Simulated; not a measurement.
Run report: C3H9FGeS3, single-point calculation

The run: single-point calculation of C3H9FGeS3, multiplicity 5. Method and program: UKS HSE06-d3bj/6-31G.

Some settings of this run were made unusual or wrong on purpose. The geometry comes from this level: PBE0-D4/def2-TZVP. Figures and captions count atoms from 1; the log counts them from 0 in places.

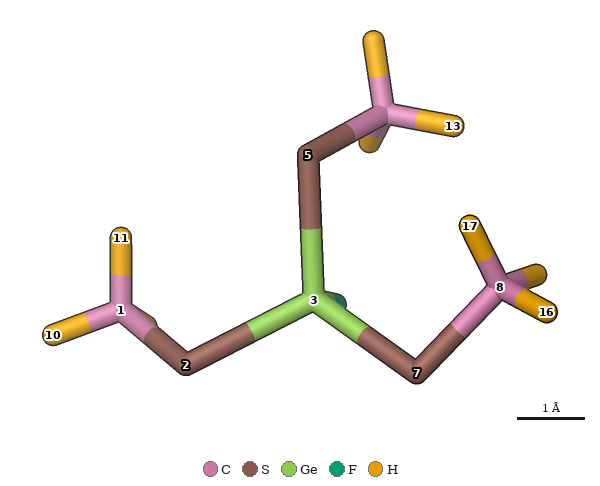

Fig. 1: The structure as given in the input (stick view, seen at a tilt; atoms are numbered from 1 in the order of the input). Sticks mark near contacts. Bond lengths as drawn: C–H 1.09 Å, C–S 1.81 to 1.82 Å, F–Ge 1.75 Å and Ge–S 2.19 to 2.21 Å.

### The input
```yaml
crystal:
  periodic: [false, false, false]
  atoms:
    - {symbol: C, position_ang: [-0.620519, -2.838189, -1.714428]}
    - {symbol: S, position_ang: [-0.658007, -1.198473, -2.497602]}
    - {symbol: Ge, position_ang: [-0.443889, 0.023406, -0.696884]}
    - {symbol: F, position_ang: [-1.592673, -0.554686, 0.494377]}
    - {symbol: S, position_ang: [1.505371, -0.290719, 0.294071]}
    - {symbol: C, position_ang: [1.041877, -0.096239, 2.040156]}
    - {symbol: S, position_ang: [-0.913415, 2.098987, -1.230419]}
    - {symbol: C, position_ang: [0.010684, 2.993585, 0.049131]}
    - {symbol: H, position_ang: [-1.473281, -2.969444, -1.051042]}
    - {symbol: H, position_ang: [-0.678902, -3.561808, -2.527107]}
    - {symbol: H, position_ang: [0.310274, -2.986030, -1.168151]}
    - {symbol: H, position_ang: [0.155564, -0.681915, 2.271866]}
    - {symbol: H, position_ang: [0.875331, 0.950104, 2.292111]}
    - {symbol: H, position_ang: [1.886771, -0.471126, 2.617486]}
    - {symbol: H, position_ang: [-0.498411, 2.938888, 1.010491]}
    - {symbol: H, position_ang: [0.046682, 4.033288, -0.275296]}
    - {symbol: H, position_ang: [1.027444, 2.609971, 0.131442]}
basis:
  gaussian: {orbitals: 6-31G}
magnetization: {spin_polarized: true, initial_magnetization: 4}
hamiltonian: {xc: {name: HSE06}, dispersion: d3bj}
output: {forces: true}
```

Machine: 5 CPU threads, shared host.

Command:
```bash
dft run in.yaml --threads 5 --pin off --events-out ev --progress --plain --max-ram 66560MiB --backend cpu
```

### Output
```
Functional definition: HSE06
  name "HSE06"
  cite "Heyd, Scuseria & Ernzerhof, J. Chem. Phys. 118, 8207 (2003) doi:10.1063/1.1564060"
  cite "Krukau, Vydrov, Izmaylov & Scuseria, J. Chem. Phys. 125, 224106 (2006) doi:10.1063/1.2404663"
  cite "Heyd & Scuseria, J. Chem. Phys. 120, 7274 (2004) doi:10.1063/1.1668634"
  cite "Ernzerhof & Perdew, J. Chem. Phys. 109, 3313 (1998) doi:10.1063/1.476928"
  cite "Perdew, Burke & Ernzerhof, Phys. Rev. Lett. 77, 3865 (1996) doi:10.1103/PhysRevLett.77.3865"
  parent pbe
  parameter a = 0.25
  parameter omega = 0.11/bohr
  # The whole range is PBE's own exchange, as in plane waves. The composition of these papers is wPBEh.
  exchange = pbe_x - a*pbe_x_sr(omega) + a*exact_x_sr(omega)
  correlation = pbe_c
1421 factors; integrals over basis functions are off by at most 2.0e-4 eV
166 factors; integrals over basis functions are off by at most 2.2e-7 eV
mean field evaluation 1: about -94942.6241 eV, gradient 4.4e1 eV
mean field evaluation 2: about -94903.2744 eV, gradient 1.0e2 eV
mean field evaluation 4: about -94950.1785 eV, gradient 1.2e1 eV
mean field evaluation 8: about -94951.6858 eV, gradient 1.7e0 eV
mean field evaluation 16: about -94952.0237 eV, gradient 8.2e-2 eV
mean field evaluation 32: about -94952.0239 eV, gradient 1.4e-4 eV
mean field evaluation 64: about -94951.4758 eV, gradient 3.0e0 eV
mean field evaluation 96: about -94951.8770 eV, gradient 5.7e-1 eV
mean field -94952.02389071 eV, -3489.4225171902 hartree, gradient 2.9e-5 eV, S^2 6.007063; 10 other end points of the search recorded, 0 dependent functions left out
the calculation of the forces begins
reference -94952.02393290 eV, -3489.4225187408 hartree; 60, 56 occupied and 62, 66 virtual orbitals, 1421 factors
Total energy: -94952.46627714 eV, -3489.4387745918 hartree
Atom 0 at    -0.620519    -2.838189    -1.714428 Å, force    -0.145683    -1.476109    -0.298454 eV/Å
Atom 1 at    -0.658007    -1.198473    -2.497602 Å, force    -1.232733    -1.242136    -3.508159 eV/Å
Atom 2 at    -0.443889     0.023406    -0.696884 Å, force     0.633715     0.802349     0.268151 eV/Å
Atom 3 at    -1.592673    -0.554686     0.494377 Å, force    -2.371094    -1.401495     1.671179 eV/Å
Atom 4 at     1.505371    -0.290719     0.294071 Å, force     4.467496    -0.777710    -0.885970 eV/Å
Atom 5 at     1.041877    -0.096239     2.040156 Å, force     0.414200    -0.563848     3.340021 eV/Å
Atom 6 at    -0.913415     2.098987    -1.230419 Å, force    -1.739609     3.504292    -2.220020 eV/Å
Atom 7 at     0.010684     2.993585     0.049131 Å, force     0.368289     0.872994     0.482388 eV/Å
Atom 8 at    -1.473281    -2.969444    -1.051042 Å, force    -0.059408     0.084784     0.191144 eV/Å
Atom 9 at    -0.678902    -3.561808    -2.527107 Å, force     0.060841    -0.233405     0.168711 eV/Å
Atom 10 at     0.310274    -2.986030    -1.168151 Å, force     0.155852     0.036204     0.163082 eV/Å
Atom 11 at     0.155564    -0.681915     2.271866 Å, force    -0.493883     0.053058    -0.105759 eV/Å
Atom 12 at     0.875331     0.950104     2.292111 Å, force    -0.231157     0.362313    -0.081460 eV/Å
Atom 13 at     1.886771    -0.471126     2.617486 Å, force     0.074739     0.098609     0.435589 eV/Å
Atom 14 at    -0.498411     2.938888     1.010491 Å, force    -0.051663    -0.156770     0.204504 eV/Å
Atom 15 at     0.046682     4.033288    -0.275296 Å, force     0.061347     0.096746     0.115664 eV/Å
Atom 16 at     1.027444     2.609971     0.131442 Å, force     0.088753    -0.059876     0.059391 eV/Å
Dipole moment:     0.287077    -0.021825     0.310289 e Å
```

### What the run reported

```tsv
quantity	value
outcome	converged
total energy	−94952.4663 eV
mean-field energy	−94952.0239 eV
dispersion energy	−0.4423 eV
⟨S²⟩	6.007
SCF solution under orbital rotations	stable
largest force (length of the vector)	4.620 eV/Å
dipole moment	2.03 D
wall time	62 s (CPU time 2.4 min)
peak memory	1 GiB
```

### What went wrong

This input holds a deliberate fault: spin. The program still converged; that alone doesn't make its numbers results for the intended system.

Hardware used: 5 threads of AMD EPYC 7R13. The machine was shared with other jobs. The program was a development build.
